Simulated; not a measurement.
# Lattice dynamics of Li2O (Fm-3m)

How does Li2O (Fm-3m) vibrate, and is this structure a minimum?

Method: DFT r2SCAN, scalar-relativistic, plane waves, PAW; PAW set soft_1.

**Measured values to reproduce.**

“Metastable Cation-Disordered Niobium Tungsten Oxides as Li-ion Battery Anode Materials” (2023, arxiv:2306.08735) reports for Li2O, antifluorite, by Raman spectroscopy (reference compound, spectrum in the supplementary information): Raman mode (T2g) about 520 cm⁻¹ [reference compound quoted in passing for comparison; spectrum shown only in the …].

## Step 1: Starting point

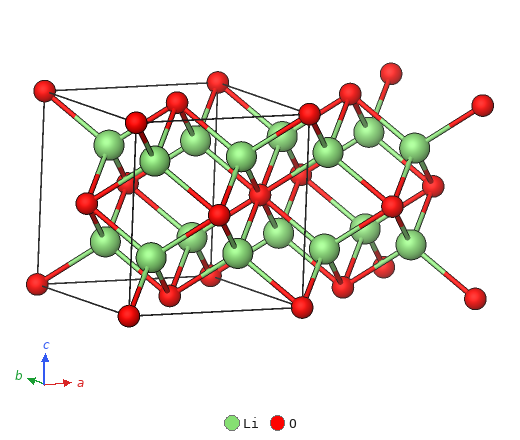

The starting structure, seen slightly off an axis (lithium green, oxygen red). 2×1×1 cells are drawn. This picture shows the conventional cell, with its axes. Some periodic images of atoms are drawn too.

## Step 2: Relaxation

Harmonic phonons are second derivatives at a point where the forces vanish, and they are wanted at zero stress, so atoms and cell are relaxed first.

Contents of input.yaml:

```yaml
crystal:
  lattice:
    - [0.0, 2.305, 2.305]
    - [2.305, 0.0, 2.305]
    - [2.305, 2.305, 0.0]
  atoms:
    - { symbol: Li, position: [0.25, 0.25, 0.25] }
    - { symbol: Li, position: [0.75, 0.75, 0.75] }
    - { symbol: O, position: [0.0, 0.0, 0.0] }
kpoints:
  mp_grid: { grid: [8, 8, 8] }
hamiltonian:
  xc: r2scan
  pseudopotentials: { kind: paw, paw: { folder: soft_1 } }
scf:
  occupations: { method: gaussian, width: 0.02 }
output:
  forces: true
  stress: true
  eigenvalues: true
  write_density: true
  write_potential: true
  elf: true
  volumetric_format: npy
relax:
  adjacent_minimum: "off"
  f_tol: 0.005
  max_steps: 80
  cell: { stress_tol: 0.05 }
```

Launch:

```sh
dft run input.yaml --threads 4 --pin off --max-ram 10240MiB --backend cpu --events-out ev --progress --plain --runs-dir out
```

Numbers of over 12 decimals in the logs are rounded to 6 here.

The log of the run:

```text
Engine: dft, aarch64-unknown-linux-gnu
Pseudopotentials: kind: paw
Pseudopotential: Li, paw, valence charge 3, recommended cutoff 500 eV (meta_gga), soft_1/Li.paw
Pseudopotential: O, paw, valence charge 6, recommended cutoff 500 eV (meta_gga), soft_1/O.paw
Functional definition: r2SCAN
  parameter k0 = 0.174
  parameter k1 = 0.065
  parameter a1 = 4.9479
  exchange = r2scan_x(k0 = k0, k1 = k1, a1 = a1)
  correlation = r2scan_c
Crystal: 3 atoms, lattice volume = 24.493 Å³
Basis set: ecut = 500 eV, 609 PW (Γ), exchange–correlation on 96×96×96 points (64 copies of the dense FFT grid, shifted against one another)
Bands: 10, of which v1, the nominal top of the filled ones, is band 6 counted from 1 (5 counted from 0)
Symmetry: 48 space group operations
Space group: Fm-3m (ITA 225), of the structure as read, at distance tolerance 2.9e-5 Å
k-points: 29 of 512
Non-local potential: Li, projectors of the file, l = 0: 3, l = 1: 2, l = 2: 1
Non-local potential: O, projectors of the file, l = 0: 2, l = 1: 2, l = 2: 1
PAW form: soft (Blöchl's): semilocal exchange-correlation on the pseudo side does not see the compensation charge
PAW frozen core: O, regenerated for the run's functional (the file was generated under x = pbe(κ = 0.804, μ = 0.219515), c = pbe(β = 0.066725))
PAW one-centre angular grid: Li, 302 points (default); XC on 295 of its mesh's 2161 points in the sphere
PAW one-centre angular grid: O, 302 points (default); XC on 160 Gauss nodes
Initial density: superposition of atomic densities (chi_scale 0.1, normalization cell, long waves kept (reshape's long-wave potential 0.00 eV rms))
Initial wavefunctions: pseudopotential atomic-orbital guess
Functional: x = r2scan, c = r2scan; τ floored in thin density (d = 2e-4 eV/Å³)
SCF iter   1: F=—  HF=-981.662717 eV  |F-HF|=—  |Δ(HF+E_count)|=         —  Δρ=5.29e-2  dr2=5.13e-1  dr2_τ=6.91e-2  ethr=3.10e-3  ⟨swp⟩=5.9  Hψ=1702  notcnv=0
preconditioner: auto → none  [insulator: Δε(μ)=5.608 eV  Ē_g=17.278 eV  σ=0.020 eV  W_gap=1.00  n_scr=8 (ndim 8)  ℏωp=21.2 eV  f_vac=0.000  D(μ)=0.00/eV (n_scr^D=0)  ε∞_Penn≈2.5]
SCF iter   2: F=—  HF=-982.084828 eV  |F-HF|=—  |Δ(HF+E_count)|=   4.22e-1  Δρ=3.05e-2  dr2=1.17e-1  dr2_τ=1.17e-2  ethr=3.10e-3  ⟨swp⟩=3.0  Hψ=754  notcnv=0
SCF iter   3: F=—  HF=-982.212066 eV  |F-HF|=—  |Δ(HF+E_count)|=   1.27e-1  Δρ=1.85e-2  dr2=8.00e-2  dr2_τ=7.33e-3  ethr=9.72e-4  ⟨swp⟩=2.2  Hψ=494  notcnv=0
SCF iter   4: F=—  HF=-982.196425 eV  |F-HF|=—  |Δ(HF+E_count)|=   1.56e-2  Δρ=9.14e-4  dr2=9.71e-5  dr2_τ=1.63e-5  ethr=6.67e-4  ⟨swp⟩=2.5  Hψ=514  notcnv=0
SCF iter   5: F=—  HF=-982.196439 eV  |F-HF|=—  |Δ(HF+E_count)|=   1.47e-5  Δρ=3.43e-4  dr2=1.60e-5  dr2_τ=2.41e-6  ethr=8.09e-7  ⟨swp⟩=2.0  Hψ=558  notcnv=0
SCF iter   6: F=-982.196442 eV  HF=-982.196442 eV  |F-HF|=1.53e-8  |Δ(HF+E_count)|=   3.05e-6  Δρ=1.76e-5  dr2=4.87e-8  dr2_τ=6.99e-9  ethr=8.33e-10  ⟨swp⟩=6.0  Hψ=2083  notcnv=0
SCF 1 converged in 6 iterations: F = -982.196442 eV  dr2 = 4.87e-8
  greatest PAW one-centre occupation: 0.999 electrons in one spin orbital (limit 2), on the Li atom at site 1 (counted from 0), in its partial waves of l = 0
relax step   1: F+E_penalty+E_count = -982.19644226 eV  Δ(F+E_penalty+E_count) = +0.000e0 eV  max|allowed force component| = 4.626e-17 eV/Å  Δτ_max = 0.0000 Å  P = -2.121 GPa  Ω = 24.493 Å³  (6 SCF iters, dr2 threshold 1.00e-7 eV, accepted)
Crystal: 3 atoms, lattice volume = 24.292 Å³
Initial density: handed on by an earlier stage of this run
Initial wavefunctions: those handed on with the density
iter 1 solved again at ethr=8.46e-7 eV; its pass at ethr=3.10e-3 eV (dr2=1.02e-4 eV) is discarded
SCF iter   1: F=—  HF=-982.198608 eV  |F-HF|=—  |Δ(HF+E_count)|=         —  Δρ=6.86e-4  dr2=9.85e-5  dr2_τ=3.12e-4  ethr=8.46e-7  ⟨swp⟩=1.1  Hψ=2054  notcnv=0
preconditioner: auto → none  [insulator: Δε(μ)=5.747 eV  Ē_g=17.275 eV  σ=0.020 eV  W_gap=1.00  n_scr=8 (ndim 8)  ℏωp=21.3 eV  f_vac=0.000  D(μ)=0.00/eV (n_scr^D=0)  ε∞_Penn≈2.5]
SCF iter   2: F=—  HF=-982.198755 eV  |F-HF|=—  |Δ(HF+E_count)|=   1.47e-4  Δρ=3.47e-4  dr2=1.64e-5  dr2_τ=4.36e-6  ethr=8.21e-7  ⟨swp⟩=2.0  Hψ=522  notcnv=0
SCF iter   3: F=—  HF=-982.198755 eV  |F-HF|=—  |Δ(HF+E_count)|=   5.66e-7  Δρ=1.06e-4  dr2=2.43e-6  dr2_τ=2.18e-7  ethr=1.37e-7  ⟨swp⟩=2.1  Hψ=379  notcnv=0
SCF iter   4: F=-982.198756 eV  HF=-982.198756 eV  |F-HF|=4.21e-8  |Δ(HF+E_count)|=   1.70e-6  Δρ=2.79e-5  dr2=1.12e-7  dr2_τ=1.85e-8  ethr=2.50e-9  ⟨swp⟩=4.5  Hψ=1418  notcnv=0
SCF 2 converged in 4 iterations: F = -982.198756 eV  dr2 = 1.12e-7
relax step   2: F+E_penalty+E_count = -982.19875649 eV  Δ(F+E_penalty+E_count) = -2.314e-3 eV  max|allowed force component| = 1.203e-16 eV/Å  Δτ_max = 0.0000 Å  P = -1.461 GPa  Ω = 24.292 Å³  energy of the carried Pulay correction = +6.118e-5 eV  (4 SCF iters, dr2 threshold 3.00e-7 eV, accepted)
Crystal: 3 atoms, lattice volume = 23.858 Å³
iter 1 solved again at ethr=4.20e-6 eV; its pass at ethr=3.10e-3 eV (dr2=5.04e-4 eV) is discarded
SCF iter   1: F=—  HF=-982.200193 eV  |F-HF|=—  |Δ(HF+E_count)|=         —  Δρ=1.56e-3  dr2=5.02e-4  dr2_τ=1.50e-3  ethr=4.20e-6  ⟨swp⟩=1.2  Hψ=2059  notcnv=0
preconditioner: auto → none  [insulator: Δε(μ)=5.801 eV  Ē_g=17.458 eV  σ=0.020 eV  W_gap=1.00  n_scr=8 (ndim 8)  ℏωp=21.5 eV  f_vac=0.000  D(μ)=0.00/eV (n_scr^D=0)  ε∞_Penn≈2.5]
SCF iter   2: F=—  HF=-982.200825 eV  |F-HF|=—  |Δ(HF+E_count)|=   6.32e-4  Δρ=7.87e-4  dr2=8.20e-5  dr2_τ=2.20e-5  ethr=4.18e-6  ⟨swp⟩=2.0  Hψ=522  notcnv=0
SCF iter   3: F=—  HF=-982.200821 eV  |F-HF|=—  |Δ(HF+E_count)|=   3.97e-6  Δρ=2.39e-4  dr2=1.21e-5  dr2_τ=1.04e-6  ethr=6.83e-7  ⟨swp⟩=2.1  Hψ=379  notcnv=0
SCF iter   4: F=—  HF=-982.200830 eV  |F-HF|=—  |Δ(HF+E_count)|=   8.44e-6  Δρ=6.10e-5  dr2=5.22e-7  dr2_τ=8.65e-8  ethr=1.01e-7  ⟨swp⟩=2.3  Hψ=440  notcnv=0
SCF iter   5: F=-982.200830 eV  HF=-982.200830 eV  |F-HF|=4.86e-9  |Δ(HF+E_count)|=   3.54e-7  Δρ=1.48e-5  dr2=3.80e-8  dr2_τ=3.13e-9  ethr=2.50e-9  ⟨swp⟩=7.4  Hψ=1733  notcnv=0
SCF 3 converged in 5 iterations: F = -982.200830 eV  dr2 = 3.80e-8
relax step   3: F+E_penalty+E_count = -982.20083003 eV  Δ(F+E_penalty+E_count) = -2.074e-3 eV  max|allowed force component| = 1.357e-16 eV/Å  Δτ_max = 0.0000 Å  P = +0.055 GPa  Ω = 23.858 Å³  energy of the carried Pulay correction = +1.960e-4 eV  (5 SCF iters, dr2 threshold 3.00e-7 eV, accepted)
[...]
relax step   4: F+E_penalty+E_count = -982.20082785 eV  Δ(F+E_penalty+E_count) = +2.180e-6 eV  max|allowed force component| = 1.018e-16 eV/Å  Δτ_max = 0.0000 Å  P = -0.000 GPa  Ω = 23.873 Å³  energy of the carried Pulay correction = +1.914e-4 eV  (4 SCF iters, dr2 threshold 7.51e-9 eV, accepted)
Initial wavefunctions: pseudopotential atomic-orbital guess (no wavefunctions were taken with the density)
iter 1 solved again at ethr=1.06e-7 eV; its pass at ethr=3.10e-3 eV (dr2=1.27e-5 eV) is discarded
SCF iter   1: F=—  HF=-982.200624 eV  |F-HF|=—  |Δ(HF+E_count)|=         —  Δρ=6.49e-5  dr2=9.54e-8  dr2_τ=3.31e-7  ethr=1.06e-7  ⟨swp⟩=2.0  Hψ=2347  notcnv=0
preconditioner: auto → none  [insulator: Δε(μ)=5.772 eV  Ē_g=17.427 eV  σ=0.020 eV  W_gap=1.00  n_scr=8 (ndim 8)  ℏωp=21.5 eV  f_vac=0.000  D(μ)=0.00/eV (n_scr^D=0)  ε∞_Penn≈2.5]
SCF iter   2: F=—  HF=-982.200625 eV  |F-HF|=—  |Δ(HF+E_count)|=   9.87e-7  Δρ=3.21e-5  dr2=2.51e-8  dr2_τ=3.10e-8  ethr=7.95e-10  ⟨swp⟩=2.1  Hψ=408  notcnv=0
SCF iter   3: F=—  HF=-982.200625 eV  |F-HF|=—  |Δ(HF+E_count)|=   6.69e-8  Δρ=9.92e-6  dr2=1.55e-8  dr2_τ=1.88e-9  ethr=2.09e-10  ⟨swp⟩=2.0  Hψ=406  notcnv=0
SCF iter   4: F=—  HF=-982.200625 eV  |F-HF|=—  |Δ(HF+E_count)|=   3.08e-9  Δρ=7.95e-7  dr2=2.28e-11  dr2_τ=3.23e-11  ethr=1.00e-12  ⟨swp⟩=4.0  Hψ=1204  notcnv=0
SCF iter   5: F=-982.200625 eV  HF=-982.200625 eV  |F-HF|=2.73e-12  |Δ(HF+E_count)|=  1.03e-10  Δρ=1.17e-7  dr2=6.04e-13  dr2_τ=6.00e-13  ethr=1.00e-12  ⟨swp⟩=4.2  Hψ=884  notcnv=0
SCF 5 converged in 5 iterations: F = -982.200625 eV  dr2 = 6.04e-13
relax step   5: F+E_penalty+E_count = -982.20062462 eV  Δ(F+E_penalty+E_count) = +2.032e-4 eV  max|allowed force component| = 8.635e-17 eV/Å  Δτ_max = 0.0000 Å  P = +0.006 GPa  Ω = 23.873 Å³  stress off target by 5.80e-3 GPa  SCF on the basis re-selected at this cell (its energy is not comparable with the rows above)  (5 SCF iters)
basis re-selected at this cell: Δ(F+E_penalty+E_count) = +2.032e-4 eV, ΔP = +0.006 GPa vs the last step (what re-selecting the basis moved, of the pressure what is left beyond the Pulay correction that the steps carried, after the strain that the cell walked since its last selection, with what the two solves' SCF thresholds leave and, on support functions, any second-order correction that the steps lacked; it is no m [...]
SCF converged after 5 iterations
Free energy (F): -982.200625 eV
Harris-Foulkes:  -982.200625 eV  (|F-HF|=2.73e-12)
Internal energy: -982.200625 eV  (E = F + TS)
E sigma→0 (E₀):  -982.200625 eV
Fermi energy:    5.577929 eV
--- Per-component energies (eV) ---
  E_band       = -183.297246
  E_kinetic    = 207.001844
  E_local      = -575.626376  (includes V_loc(G=0)·N_el)
  E_nonlocal   = 13.128451
  E_hartree    = 190.743947
  E_xc         = -91.044507
  E_vxc        = -131.076217  (∫ρ·V_xc dr)
  E_paw        = -214.534175  (= ΣΔE_a)
  E_vpaw       = -86.649632  (= ΣTr[D̂ρ^β])
  E_aug_tail   = 0.000630  (compensation charges beyond the density's cutoff)
  E_vtau       = 8.436159  (kinetic-family band-sum trace: ∫τ·v_τ [+ j·A + Jᵃ·Aᵃ] dr)
  E_ewald      = -511.838497
  E_core_change = -0.031941  (= ΣΔE_core)
  E_smearing   = -0.000000  (= −TS)
  E_closure    = 0.000000  (closes the sum)
  Σ components = -982.200625   (vs F -982.200625, Δ=0.00e0)
--- Forces (eV/Å), atoms counted from 1 ---
  atom   1  Li    -0.00000000     0.00000000    -0.00000000
  atom   2  Li     0.00000000    -0.00000000     0.00000000
  atom   3  O     -0.00000000     0.00000000     0.00000000
  max |Σ_I F_I| component: 1.85e-17 eV/Å
--- Stress (GPa, compression-positive) ---
        0.005802      -0.000000      -0.000000
       -0.000000       0.005802      -0.000000
       -0.000000      -0.000000       0.005802
  P = ⅓ Tr σ = 0.0058 GPa (0.058 kbar)
--- Band table (eV; the first three rows and the last of 29) ---
  k-point 0: bands = ["-41.4085", "-41.0552", "-13.7629", "2.6918", "2.6918", "2.6918", "8.9168", "15.9390", "15.9390", "15.9390"]
  k-point 1: bands = ["-41.3927", "-41.0665", "-13.7326", "2.1791", "2.6184", "2.6184", "9.3388", "15.9620", "16.1623", "16.1623"]
  k-point 2: bands = ["-41.3488", "-41.0995", "-13.6563", "1.1165", "2.4510", "2.4510", "10.3718", "15.7275", "16.3884", "16.3884"]
  k-point 28: bands = ["-41.2107", "-41.2107", "-13.4798", "0.8471", "1.1595", "1.1595", "10.7191", "14.3351", "18.3255", "18.3255"]
--- Relaxed structure (4 steps of the walk, 4 accepted, 1 SCFs on fresh bases) ---
  F+E_penalty+E_count = -982.20062462 eV   max|allowed force component| = 8.635e-17 eV/Å   (the final SCF, on the basis selected at the relaxed cell)
  cell:  # Å, volume = 23.8729 Å³
    - [0, 2.285379, 2.285379]
    - [2.285379, 0, 2.285379]
    - [2.285379, 2.285379, 0]
  atoms:
    - { symbol: Li, position: [0.25, 0.25, 0.25] }
    - { symbol: Li, position: [0.75, 0.75, 0.75] }
    - { symbol: O, position: [0, 0, 0] }
```

The job ended after 2.5 s (4 threads of Arm Neoverse V1, shared host; peak memory 0.34 GiB).

Step by step:

```csv
step,energy less that of the first step (eV),largest force component (eV/Å),pressure (GPa),volume (Å³)
1,0.0000,0.0000,-2.12,24.49
2,-0.0023,0.0000,-1.46,24.29
3,-0.0044,0.0000,0.05,23.86
4,-0.0044,0.0000,0.00,23.87
5*,-0.0042,0.0000,0.01,23.87
```

Relaxation steps marked * repeat the geometry before them on a plane-wave basis chosen anew for their cell, so energy and pressure can jump there.

Forces are held to the 48 operations that the run works with; a distortion that breaks them can't arise in this run.

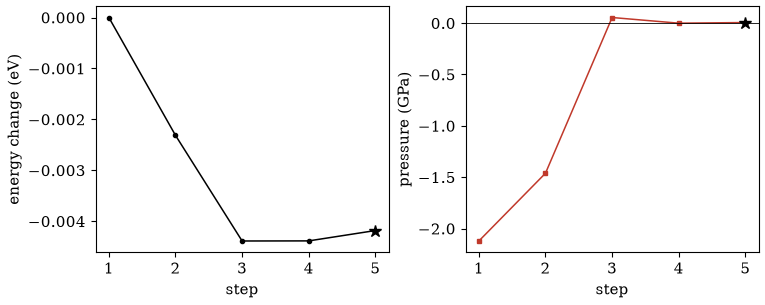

Energy and pressure along the relaxation. Stars mark steps on a basis chosen anew.

```csv
"conventional cell, symmetrised",before,after,change
a (Å),4.610,4.571,-0.9 %
b (Å),4.610,4.571,-0.9 %
c (Å),4.610,4.571,-0.9 %
volume (Å³/atom),8.16,7.96,-2.5 %
```

Final coordinates:

```xyz
3
Lattice="0.0000 2.2854 2.2854 2.2854 0.0000 2.2854 2.2854 2.2854 0.0000" Properties=species:S:1:pos:R:3 pbc="T T T"
Li    1.1427    1.1427    1.1427
Li    3.4281    3.4281    3.4281
O     0.0000    0.0000    0.0000
```

This step gave:

```
pressure           : 0.005802 GPa
gap on the k-mesh  : 5.772 eV
volume per atom    : 7.958 Å³
direct gap on mesh : 6.225 eV
```

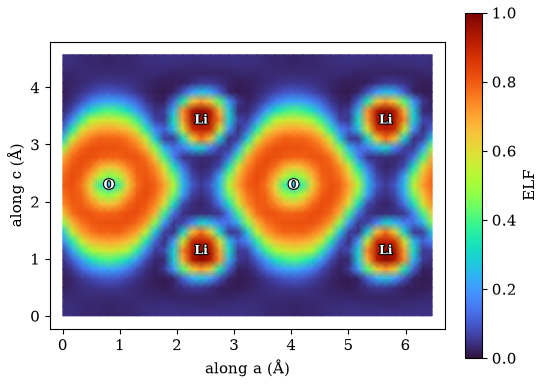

ELF in the ac plane of a cell with a along [110], b along [-110] and c along [001] of the cube at fractional y = 0.000, with atoms of Li and O within 0.2 Å of it. It is the smooth field of the valence electrons, not physical close to the nuclei. The map starts off the cell's origin, so that atoms lie inside it.

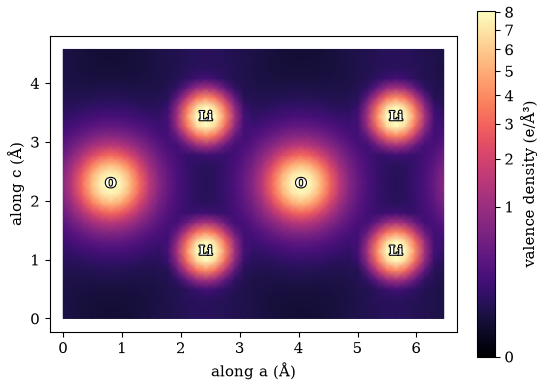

Valence density in the ac plane of a cell with a along [110], b along [-110] and c along [001] of the cube at fractional y = 0.000, with atoms of Li and O within 0.2 Å of it. It is the smooth field of the valence electrons, not physical close to the nuclei. The map starts off the cell's origin, so that atoms lie inside it. The colour scale is stretched toward low values.

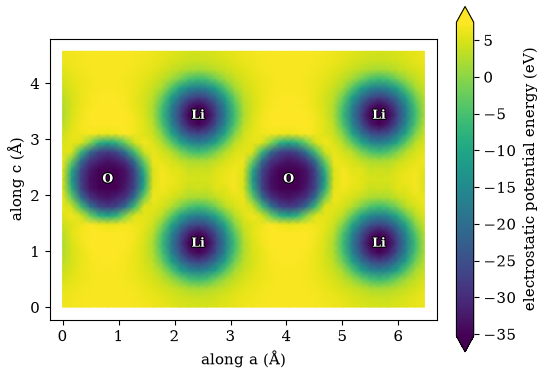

Electrostatic potential energy in the ac plane of a cell with a along [110], b along [-110] and c along [001] of the cube at fractional y = 0.000, with atoms of Li and O within 0.2 Å of it. With pseudopotentials it is smooth inside the atoms' cores, unlike the true potential. The map starts off the cell's origin, so that atoms lie inside it.

In this step the volume went from 8.16 to 7.96 Å³/atom.

## Step 3: Relaxing to small forces for the phonons

Phonons need a cell at rest on their own settings, so the relaxation is repeated with tight tolerances on forces and stress on the k mesh and occupations of the first response run.

input.yaml, the sections that differ from step 2:

```yaml
crystal:
  lattice:
    - [0.0, 2.2853788618, 2.2853788618]
    - [2.2853788618, 0.0, 2.2853788618]
    - [2.2853788618, 2.2853788618, 0.0]
  atoms:
    - { symbol: Li, position: [0.25, 0.25, 0.25] }
    - { symbol: Li, position: [0.75, 0.75, 0.75] }
    - { symbol: O, position: [0.0, 0.0, 0.0] }
scf:
  occupations: { method: fixed }
output:
  forces: true
  stress: true
  eigenvalues: true
relax:
  adjacent_minimum: "off"
  f_tol: 0.001
  max_steps: 60
  cell: { stress_tol: 0.01 }
# kpoints, hamiltonian: as in step 2
```

The log of the run:

```text
[...]
Crystal: 3 atoms, lattice volume = 23.873 Å³
Basis set: ecut = 500 eV, 609 PW (Γ), exchange–correlation on 96×96×96 points (64 copies of the dense FFT grid, shifted against one another)
Bands: 10, of which v1, the nominal top of the filled ones, is band 6 counted from 1 (5 counted from 0)
Symmetry: 48 space group operations
[...]
k-points: 29 of 512
[...]
--- Band table (eV; the first three rows and the last of 29) ---
[...]
--- Relaxed structure (1 steps of the walk, 1 accepted, 1 SCFs on fresh bases) ---
[...]
cell:  # Å, volume = 23.8729 Å³
    - [0.0, 2.2853788618, 2.2853788618]
    - [2.2853788618, 0.0, 2.2853788618]
    - [2.2853788618, 2.2853788618, 0.0]
  atoms:
    - { symbol: Li, position: [0.25, 0.25, 0.25] }
    - { symbol: Li, position: [0.75, 0.75, 0.75] }
    - { symbol: O, position: [0.0, 0.0, 0.0] }
[key lines of the parts left out:]
SCF converged after 5 iterations
Free energy (F): -982.200625 eV
Fermi energy:    2.691783 eV
P = ⅓ Tr σ = 0.0058 GPa (0.058 kbar)
```

Wall time 1.1 s (4 threads); peak memory 0.33 GiB.

Little changed from the start: no atom moved by 0.005 Å and no cell edge by 0.1 %.

The forces vanish by symmetry and the pressure is 0.006 GPa, within the tolerances set. The cell now holds 7.96 Å³/atom.

[end of part 1 of 3]

[Logs are printed without paths, hosts, clocks, repeated set-up lines and the standing remarks that a program may print on its own settings, such as how far it seeks lower states.]

[Hosts, paths, dates, database ids (printed as entryN), source tags and the programs' standing remarks are cut or masked in the printed files.]
